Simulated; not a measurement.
# MgNaH (singlet): B2PLYP, RKS PBE0, RPA-PBE over a scan of the distance Na1–Mg2, cc-pVTZ

How well do these functionals follow the top wave-function level for MgNaH (singlet) over a scan of the distance Na1–Mg2?

The runs use an electronic-structure code, Gaussian basis; cc-pVTZ, all electrons in the functionals, frozen cores in the correlation of double hybrids and RPA.

The runs, in order: B2PLYP, RKS PBE0, RPA-PBE, at 2.354 Å; 2.686 Å; 3.016 Å; 3.245 Å; 3.646 Å; 4.234 Å; 4.878 Å; 5.528 Å; 6.485 Å; 8.257 Å; 10.158 Å (not every functional at every point).

40 further runs of the same task are left out: 23 for a known fault of the program, 13 that didn't finish, 4 set aside as unsound or not needed. Runs told in other sessions of the task aren't counted.

## (1) The system

The geometry derives from a PBE0/def2-TZVP stationary point (not a proven minimum). One bond is set to the value named and the two fragments are kept rigid.

3 atoms, charge 0, spin multiplicity 1.

Atoms are counted from 1 here; the program's logs count them from 0.

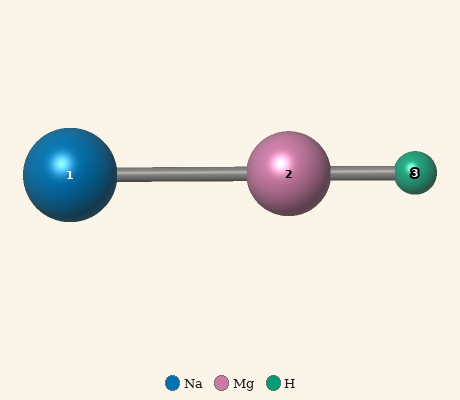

The structure; sodium blue, magnesium pink, hydrogen teal; atoms are numbered from 1 in the order of the file.

No dispersion term is added.

The geometry shown and the zero of energy belong to the point 3.016 Å. The yardstick, FCI, and other wave-function levels (R restricted, U unrestricted, valence and pair active spaces) come from earlier runs.

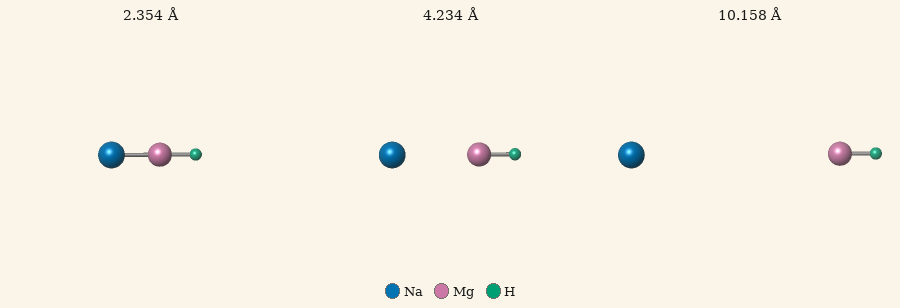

Three points of the scan; sticks are drawn by distance.

## (2) B2PLYP, 2.354 Å

The input, in.yaml:

```yaml
crystal:
  periodic: [false, false, false]
  atoms:
    - {symbol: Na, position_ang: [0.000000, 0.000000, 2.151800]}
    - {symbol: Mg, position_ang: [0.000000, 0.000000, -0.202200]}
    - {symbol: H, position_ang: [0.000000, 0.000000, -1.949600]}
basis:
  gaussian: {orbitals: cc-pVTZ}
magnetization: {spin_polarized: true, initial_magnetization: 0}
hamiltonian: {xc: {name: B2PLYP}}
correlation: {electrons: outside_noble_gas}
```

Command:

```console
$ dft run in.yaml --threads 1 --pin off --events-out ev --progress --plain --max-ram 2393MiB
```

The program printed, shortened:

```text
Functional definition: B2PLYP
  name "B2PLYP"
  cite "Grimme, J. Chem. Phys. 124, 034108 (2006) doi:10.1063/1.2148954"
  cite "Becke, Phys. Rev. A 38, 3098 (1988) doi:10.1103/PhysRevA.38.3098"
  cite "Lee, Yang & Parr, Phys. Rev. B 37, 785 (1988) doi:10.1103/PhysRevB.37.785"
[...]
466 factors; integrals over basis functions are off by at most 8.7e-4 eV
[...]
mean field -9868.85711917 eV, -362.6738097779 hartree, gradient 3.1e-6 eV, S^2 0.000000; 2 other end points of the search recorded, 0 dependent functions left out
10 core orbitals not correlated: weight in the atoms' cores, before any rotation towards them, 1.000 or more for the frozen orbitals, at most 0.000 for the correlated occupied ones
reference -9868.85725890 eV, -362.6738149130 hartree; 2, 2 occupied and 70, 70 virtual orbitals, 466 factors
second order -1.92864957 eV of doubles, -0.00000000 eV of singles
Total energy: -9869.37799429 eV, -362.6929515854 hartree
```

Wall time 10 s (1 thread of Arm Neoverse N1, shared host).

From the report: ⟨S²⟩ of the determinant 0.000 (pure singlet: 0.00).

## (3) B2PLYP, 2.686 Å

The input, in.yaml:

```yaml
crystal:
  periodic: [false, false, false]
  atoms:
    - {symbol: Na, position_ang: [0.000000, 0.000000, 2.373133]}
    - {symbol: Mg, position_ang: [0.000000, 0.000000, -0.312867]}
    - {symbol: H, position_ang: [0.000000, 0.000000, -2.060267]}
basis:
  gaussian: {orbitals: cc-pVTZ}
magnetization: {spin_polarized: true, initial_magnetization: 0}
hamiltonian: {xc: {name: B2PLYP}}
correlation: {electrons: outside_noble_gas}
```

Same command.

The program printed, shortened:

```text
Functional definition: B2PLYP
  name "B2PLYP"
  cite "Grimme, J. Chem. Phys. 124, 034108 (2006) doi:10.1063/1.2148954"
  cite "Becke, Phys. Rev. A 38, 3098 (1988) doi:10.1103/PhysRevA.38.3098"
  cite "Lee, Yang & Parr, Phys. Rev. B 37, 785 (1988) doi:10.1103/PhysRevB.37.785"
[...]
462 factors; integrals over basis functions are off by at most 1.9e-3 eV
[...]
mean field -9869.42112250 eV, -362.6945365179 hartree, gradient 3.2e-6 eV, S^2 0.000000; 4 other end points of the search recorded, 0 dependent functions left out
10 core orbitals not correlated: weight in the atoms' cores, before any rotation towards them, 1.000 or more for the frozen orbitals, at most 0.000 for the correlated occupied ones
reference -9869.42126468 eV, -362.6945417428 hartree; 2, 2 occupied and 70, 70 virtual orbitals, 462 factors
second order -1.89182736 eV of doubles, -0.00000000 eV of singles
Total energy: -9869.93205806 eV, -362.7133130536 hartree
```

It took 11 s on 1 thread of Arm Neoverse N1, shared host.

From the report: ⟨S²⟩ of the determinant 0.000 (pure singlet: 0.00).

## (4) B2PLYP, 3.016 Å

The input, in.yaml:

```yaml
crystal:
  periodic: [false, false, false]
  atoms:
    - {symbol: Na, position_ang: [0.000000, 0.000000, 2.593200]}
    - {symbol: Mg, position_ang: [0.000000, 0.000000, -0.422900]}
    - {symbol: H, position_ang: [0.000000, 0.000000, -2.170300]}
basis:
  gaussian: {orbitals: cc-pVTZ}
hamiltonian: {xc: {name: B2PLYP}}
correlation: {electrons: outside_noble_gas}
```

The command is unchanged.

The program printed, shortened:

```text
Functional definition: B2PLYP
  name "B2PLYP"
  cite "Grimme, J. Chem. Phys. 124, 034108 (2006) doi:10.1063/1.2148954"
  cite "Becke, Phys. Rev. A 38, 3098 (1988) doi:10.1103/PhysRevA.38.3098"
  cite "Lee, Yang & Parr, Phys. Rev. B 37, 785 (1988) doi:10.1103/PhysRevB.37.785"
[...]
466 factors; integrals over basis functions are off by at most 1.0e-3 eV
[...]
mean field -9869.55681973 eV, -362.6995232993 hartree, gradient 6.4e-6 eV, S^2 0.000000; 0 other end points of the search recorded, 0 dependent functions left out
10 core orbitals not correlated: weight in the atoms' cores, before any rotation towards them, 1.000 or more for the frozen orbitals, at most 0.000 for the correlated occupied ones
reference -9869.55696332 eV, -362.6995285759 hartree; 2, 2 occupied and 70, 70 virtual orbitals, 466 factors
second order -1.87101628 eV of doubles, -0.00000000 eV of singles
Total energy: -9870.06213771 eV, -362.7180933925 hartree
```

Run time: 4.2 s. Hardware: 1 thread of Arm Neoverse N1, shared host.

## (5) B2PLYP, 3.245 Å

The input, in.yaml:

```yaml
crystal:
  periodic: [false, false, false]
  atoms:
    - {symbol: Na, position_ang: [0.000000, 0.000000, 2.745800]}
    - {symbol: Mg, position_ang: [0.000000, 0.000000, -0.499200]}
    - {symbol: H, position_ang: [0.000000, 0.000000, -2.246600]}
basis:
  gaussian: {orbitals: cc-pVTZ}
hamiltonian: {xc: {name: B2PLYP}}
correlation: {electrons: outside_noble_gas}
```

Launched as before.

The program printed, shortened:

```text
Functional definition: B2PLYP
  name "B2PLYP"
  cite "Grimme, J. Chem. Phys. 124, 034108 (2006) doi:10.1063/1.2148954"
  cite "Becke, Phys. Rev. A 38, 3098 (1988) doi:10.1103/PhysRevA.38.3098"
  cite "Lee, Yang & Parr, Phys. Rev. B 37, 785 (1988) doi:10.1103/PhysRevB.37.785"
[...]
464 factors; integrals over basis functions are off by at most 1.0e-3 eV
[...]
mean field -9869.51227630 eV, -362.6978863582 hartree, gradient 7.9e-6 eV, S^2 0.000000; 0 other end points of the search recorded, 0 dependent functions left out
10 core orbitals not correlated: weight in the atoms' cores, before any rotation towards them, 1.000 or more for the frozen orbitals, at most 0.000 for the correlated occupied ones
reference -9869.51242055 eV, -362.6978916595 hartree; 2, 2 occupied and 70, 70 virtual orbitals, 464 factors
second order -1.86616638 eV of doubles, -0.00000000 eV of singles
Total energy: -9870.01628547 eV, -362.7164083539 hartree
```

Wall time 4.1 s (1 thread of Arm Neoverse N1, shared host).

From 3.016 Å: +4.4 kJ/mol.

## (6) B2PLYP, 3.646 Å

The input, in.yaml:

```yaml
crystal:
  periodic: [false, false, false]
  atoms:
    - {symbol: Na, position_ang: [0.000000, 0.000000, 3.013133]}
    - {symbol: Mg, position_ang: [0.000000, 0.000000, -0.632867]}
    - {symbol: H, position_ang: [0.000000, 0.000000, -2.380267]}
basis:
  gaussian: {orbitals: cc-pVTZ}
magnetization: {spin_polarized: true, initial_magnetization: 0}
hamiltonian: {xc: {name: B2PLYP}}
correlation: {electrons: outside_noble_gas}
```

Same command.

The program printed, shortened:

```text
Functional definition: B2PLYP
  name "B2PLYP"
  cite "Grimme, J. Chem. Phys. 124, 034108 (2006) doi:10.1063/1.2148954"
  cite "Becke, Phys. Rev. A 38, 3098 (1988) doi:10.1103/PhysRevA.38.3098"
  cite "Lee, Yang & Parr, Phys. Rev. B 37, 785 (1988) doi:10.1103/PhysRevB.37.785"
[...]
466 factors; integrals over basis functions are off by at most 1.2e-3 eV
[...]
mean field -9869.29920512 eV, -362.6900561371 hartree, gradient 8.1e-6 eV, S^2 0.000000; 6 other end points of the search recorded, 0 dependent functions left out
10 core orbitals not correlated: weight in the atoms' cores, before any rotation towards them, 1.000 or more for the frozen orbitals, at most 0.000 for the correlated occupied ones
reference -9869.29935034 eV, -362.6900614735 hartree; 2, 2 occupied and 70, 70 virtual orbitals, 466 factors
second order -1.87775966 eV of doubles, -0.00000000 eV of singles
Total energy: -9869.80634545 eV, -362.7086932001 hartree
```

It took 18 s on 1 thread of Arm Neoverse N1, shared host.

From the report: ⟨S²⟩ of the determinant 0.000 (pure singlet: 0.00).

From 3.016 Å: +24.7 kJ/mol.

## (7) B2PLYP, 4.234 Å

The input, in.yaml:

```yaml
crystal:
  periodic: [false, false, false]
  atoms:
    - {symbol: Na, position_ang: [0.000000, 0.000000, -3.405133]}
    - {symbol: Mg, position_ang: [0.000000, 0.000000, 0.828867]}
    - {symbol: H, position_ang: [0.000000, 0.000000, 2.576267]}
basis:
  gaussian: {orbitals: cc-pVTZ}
magnetization: {spin_polarized: true, initial_magnetization: 0}
hamiltonian: {xc: {name: B2PLYP}}
correlation: {electrons: outside_noble_gas}
```

Launched as before.

The program printed, shortened:

```text
Functional definition: B2PLYP
  name "B2PLYP"
  cite "Grimme, J. Chem. Phys. 124, 034108 (2006) doi:10.1063/1.2148954"
  cite "Becke, Phys. Rev. A 38, 3098 (1988) doi:10.1103/PhysRevA.38.3098"
  cite "Lee, Yang & Parr, Phys. Rev. B 37, 785 (1988) doi:10.1103/PhysRevB.37.785"
[...]
460 factors; integrals over basis functions are off by at most 1.3e-3 eV
[...]
mean field -9868.93981296 eV, -362.6768487186 hartree, gradient 1.9e-6 eV, S^2 0.442025; 6 other end points of the search recorded, 0 dependent functions left out
10 core orbitals not correlated: weight in the atoms' cores, before any rotation towards them, 1.000 or more for the frozen orbitals, at most 0.000 for the correlated occupied ones
reference -9868.93996048 eV, -362.6768541398 hartree; 2, 2 occupied and 70, 70 virtual orbitals, 460 factors
second order -1.50498089 eV of doubles, -0.00000000 eV of singles
Total energy: -9869.34630532 eV, -362.6917870373 hartree
```

It took 23 s on 1 thread of Arm Neoverse N1, shared host.

From the report: ⟨S²⟩ of the determinant 0.442 (pure singlet: 0.00).

From 3.016 Å: +69.1 kJ/mol.

## (8) B2PLYP, 4.878 Å

The input, in.yaml:

```yaml
crystal:
  periodic: [false, false, false]
  atoms:
    - {symbol: Na, position_ang: [0.000000, 0.000000, 3.834467]}
    - {symbol: Mg, position_ang: [0.000000, 0.000000, -1.043533]}
    - {symbol: H, position_ang: [0.000000, 0.000000, -2.790933]}
basis:
  gaussian: {orbitals: cc-pVTZ}
magnetization: {spin_polarized: true, initial_magnetization: 0}
hamiltonian: {xc: {name: B2PLYP}}
correlation: {electrons: outside_noble_gas}
```

Launched as before.

The program printed, shortened:

```text
Functional definition: B2PLYP
  name "B2PLYP"
  cite "Grimme, J. Chem. Phys. 124, 034108 (2006) doi:10.1063/1.2148954"
  cite "Becke, Phys. Rev. A 38, 3098 (1988) doi:10.1103/PhysRevA.38.3098"
  cite "Lee, Yang & Parr, Phys. Rev. B 37, 785 (1988) doi:10.1103/PhysRevB.37.785"
[...]
460 factors; integrals over basis functions are off by at most 1.1e-3 eV
[...]
mean field -9868.72957281 eV, -362.6691225354 hartree, gradient 9.7e-6 eV, S^2 0.788724; 3 other end points of the search recorded, 0 dependent functions left out
10 core orbitals not correlated: weight in the atoms' cores, before any rotation towards them, 1.000 or more for the frozen orbitals, at most 0.000 for the correlated occupied ones
reference -9868.72972388 eV, -362.6691280873 hartree; 2, 2 occupied and 70, 70 virtual orbitals, 460 factors
second order -1.23454390 eV of doubles, -0.00000000 eV of singles
Total energy: -9869.06305073 eV, -362.6813776232 hartree
```

Wall time 17 s (1 thread of Arm Neoverse N1, shared host).

From the report: ⟨S²⟩ of the determinant 0.789 (pure singlet: 0.00). The determinant of B2PLYP (⟨S²⟩ 0.79) is far from a pure spin state, so its energy mixes those of several spin states; that is harmless only where they are near-degenerate.

From 3.016 Å: +96.4 kJ/mol.

## (9) B2PLYP, 5.528 Å

The input, in.yaml:

```yaml
crystal:
  periodic: [false, false, false]
  atoms:
    - {symbol: Na, position_ang: [0.000000, 0.000000, 4.267800]}
    - {symbol: Mg, position_ang: [0.000000, 0.000000, -1.260200]}
    - {symbol: H, position_ang: [0.000000, 0.000000, -3.007600]}
basis:
  gaussian: {orbitals: cc-pVTZ}
magnetization: {spin_polarized: true, initial_magnetization: 0}
hamiltonian: {xc: {name: B2PLYP}}
correlation: {electrons: outside_noble_gas}
```

The command is unchanged.

The program printed, shortened:

```text
Functional definition: B2PLYP
  name "B2PLYP"
  cite "Grimme, J. Chem. Phys. 124, 034108 (2006) doi:10.1063/1.2148954"
  cite "Becke, Phys. Rev. A 38, 3098 (1988) doi:10.1103/PhysRevA.38.3098"
  cite "Lee, Yang & Parr, Phys. Rev. B 37, 785 (1988) doi:10.1103/PhysRevB.37.785"
[...]
461 factors; integrals over basis functions are off by at most 1.1e-3 eV
[...]
mean field -9868.63953230 eV, -362.6658136078 hartree, gradient 1.7e-6 eV, S^2 0.931305; 4 other end points of the search recorded, 0 dependent functions left out
10 core orbitals not correlated: weight in the atoms' cores, before any rotation towards them, 1.000 or more for the frozen orbitals, at most 0.000 for the correlated occupied ones
reference -9868.63969086 eV, -362.6658194349 hartree; 2, 2 occupied and 70, 70 virtual orbitals, 461 factors
second order -1.13009103 eV of doubles, -0.00000000 eV of singles
Total energy: -9868.94481544 eV, -362.6770325564 hartree
```

Wall time 19 s (1 thread of Arm Neoverse N1, shared host).

From the report: ⟨S²⟩ of the determinant 0.931 (pure singlet: 0.00). The determinant of B2PLYP (⟨S²⟩ 0.93) is far from a pure spin state, so its energy mixes those of several spin states; that is harmless only where they are near-degenerate.

From 3.016 Å: +107.8 kJ/mol.

## (10) B2PLYP, 6.485 Å

The input, in.yaml:

```yaml
crystal:
  periodic: [false, false, false]
  atoms:
    - {symbol: Na, position_ang: [0.000000, 0.000000, 4.905800]}
    - {symbol: Mg, position_ang: [0.000000, 0.000000, -1.579200]}
    - {symbol: H, position_ang: [0.000000, 0.000000, -3.326600]}
basis:
  gaussian: {orbitals: cc-pVTZ}
magnetization: {spin_polarized: true, initial_magnetization: 0}
hamiltonian: {xc: {name: B2PLYP}}
correlation: {electrons: outside_noble_gas}
```

Same command.

The program printed, shortened:

```text
Functional definition: B2PLYP
  name "B2PLYP"
  cite "Grimme, J. Chem. Phys. 124, 034108 (2006) doi:10.1063/1.2148954"
  cite "Becke, Phys. Rev. A 38, 3098 (1988) doi:10.1103/PhysRevA.38.3098"
  cite "Lee, Yang & Parr, Phys. Rev. B 37, 785 (1988) doi:10.1103/PhysRevB.37.785"
[...]
461 factors; integrals over basis functions are off by at most 1.1e-3 eV
[...]
mean field -9868.59649256 eV, -362.6642319264 hartree, gradient 2.6e-6 eV, S^2 0.993477; 3 other end points of the search recorded, 0 dependent functions left out
10 core orbitals not correlated: weight in the atoms' cores, before any rotation towards them, 1.000 or more for the frozen orbitals, at most 0.000 for the correlated occupied ones
reference -9868.59666260 eV, -362.6642381755 hartree; 2, 2 occupied and 70, 70 virtual orbitals, 461 factors
second order -1.08503823 eV of doubles, -0.00000000 eV of singles
Total energy: -9868.88962292 eV, -362.6750042687 hartree
```

Wall time 17 s (1 thread of Arm Neoverse N1, shared host).

From the report: ⟨S²⟩ of the determinant 0.993 (pure singlet: 0.00). The determinant of B2PLYP (⟨S²⟩ 0.99) is far from a pure spin state, so its energy mixes those of several spin states; that is harmless only where they are near-degenerate.

From 3.016 Å: +113.1 kJ/mol.

(Part 1 of 3 ends here.)
